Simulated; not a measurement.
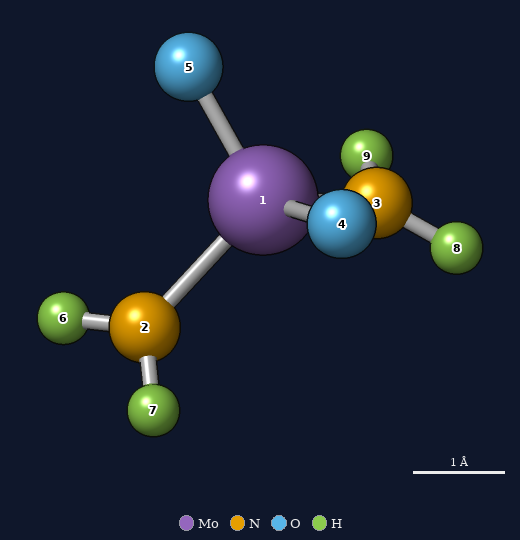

The input geometry (ball-and-stick view, seen at a tilt; atoms are numbered from 1 in the order of the input). Sticks mark near contacts. Bond lengths as drawn: H–N 1.02 Å, Mo–N 1.94 Å and Mo–O 1.70 Å.

# Run report: MoN2H4O2, single-point calculation

- system: MoN2H4O2, multiplicity 3
- method: UKS SVWN5/def2-mTZVP

The geometry comes from this level: r2SCAN-D4/def2-SVP. Figures and captions count atoms from 1; the log counts them from 0 in places.

## The input
```yaml
crystal:
  periodic: [false, false, false]
  atoms:
    - {symbol: Mo, position_ang: [0.540308, 0.000749, 0.372484]}
    - {symbol: N, position_ang: [-0.356902, 1.601404, -0.249358]}
    - {symbol: N, position_ang: [-0.356890, -1.602389, -0.242954]}
    - {symbol: O, position_ang: [0.479537, 0.004052, 2.067507]}
    - {symbol: O, position_ang: [2.103056, -0.000486, -0.286786]}
    - {symbol: H, position_ang: [-0.125569, 2.091915, -1.110692]}
    - {symbol: H, position_ang: [-1.079035, 2.094191, 0.271909]}
    - {symbol: H, position_ang: [-1.078751, -2.093334, 0.280414]}
    - {symbol: H, position_ang: [-0.125755, -2.096103, -1.102514]}
basis:
  gaussian: {orbitals: def2-mTZVP}
magnetization: {spin_polarized: true, initial_magnetization: 2}
hamiltonian: {xc: {name: SVWN5}}
scf: {omitted_lower_state_checks: [starts]}
output: {forces: true}
```

Run as:
```bash
dft run in.yaml --threads 2 --pin off --events-out ev --progress --plain --max-ram 4352MiB
```

## Log
```
Functional definition: SVWN5
  name "SVWN5"
  cite "Dirac, Proc. Camb. Phil. Soc. 26, 376 (1930) doi:10.1017/S0305004100016108"
  cite "Slater, Phys. Rev. 81, 385 (1951) doi:10.1103/PhysRev.81.385"
  cite "Vosko, Wilk & Nusair, Can. J. Phys. 58, 1200 (1980) doi:10.1139/p80-159"
  exchange = slater_x
  correlation = vwn5_c
these checks for a lower state are left out or cut short: starts
1051 factors; their error is unknown
mean field evaluation 1: about -8918.1569 eV, gradient 8.3e1 eV
mean field evaluation 2: about -8643.4481 eV, gradient 2.3e2 eV
mean field evaluation 4: about -8933.7034 eV, gradient 4.1e1 eV
mean field evaluation 8: about -8940.9587 eV, gradient 1.2e1 eV
mean field evaluation 16: about -8941.4751 eV, gradient 7.8e0 eV
mean field evaluation 32: about -8941.7897 eV, gradient 1.2e-4 eV
mean field -8941.78965513 eV, -328.6047088632 hartree, gradient 2.7e-6 eV, S^2 2.003914; 0 other end points of the search recorded, 0 dependent functions left out
the calculation of the forces begins
reference -8941.78972846 eV, -328.6047115580 hartree; 25, 23 occupied and 106, 108 virtual orbitals, 1051 factors
Total energy: -8941.78972846 eV, -328.6047115580 hartree
Atom 0 at     0.540308     0.000749     0.372484 Å, force    -3.782398    -0.005281    -2.609005 eV/Å
Atom 1 at    -0.356902     1.601404    -0.249358 Å, force    -0.064971     0.220700     0.030560 eV/Å
Atom 2 at    -0.356890    -1.602389    -0.242954 Å, force     0.005383    -0.220639    -0.070290 eV/Å
Atom 3 at     0.479537     0.004052     2.067507 Å, force     0.499643     0.048620     4.078456 eV/Å
Atom 4 at     2.103056    -0.000486    -0.286786 Å, force     3.989961    -0.042461    -0.982567 eV/Å
Atom 5 at    -0.125569     2.091915    -1.110692 Å, force     0.088704     0.274040    -0.378003 eV/Å
Atom 6 at    -1.079035     2.094191     0.271909 Å, force    -0.391879     0.233259     0.123528 eV/Å
Atom 7 at    -1.078751    -2.093334     0.280414 Å, force    -0.321263    -0.274534     0.217358 eV/Å
Atom 8 at    -0.125755    -2.096103    -1.102514 Å, force    -0.023181    -0.233706    -0.410037 eV/Å
Dipole moment:    -0.882706    -0.001212    -0.608599 e Å
Checks for a lower state left out: starts
```

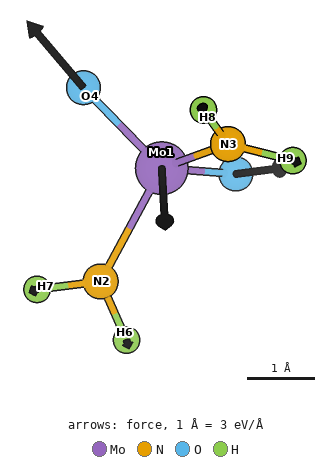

Forces on the atoms as black arrows (ball-and-stick view, seen at a tilt; atoms are numbered from 1 in the order of the input); the smallest are left out. The largest act on Mo1 (4.59 eV/Å); O4, O5 (4.11 eV/Å). The geometry is not a stationary point of this energy.

## Results in brief

```json
{"quantity": "outcome", "value": "converged"}
{"quantity": "total energy", "value": "−8941.7897 eV"}
{"quantity": "⟨S²⟩", "value": "2.004"}
{"quantity": "SCF solution under orbital rotations", "value": "stable"}
{"quantity": "largest force (length of the vector)", "value": "4.595 eV/Å"}
{"quantity": "dipole moment", "value": "5.15 D"}
{"quantity": "hardware", "value": "2 threads of Intel Xeon @ 2.50GHz, 163 GiB of memory available, shared host"}
{"quantity": "wall time", "value": "4.2 s (CPU time 8 s)"}
{"quantity": "peak memory", "value": "0.2 GiB"}
```
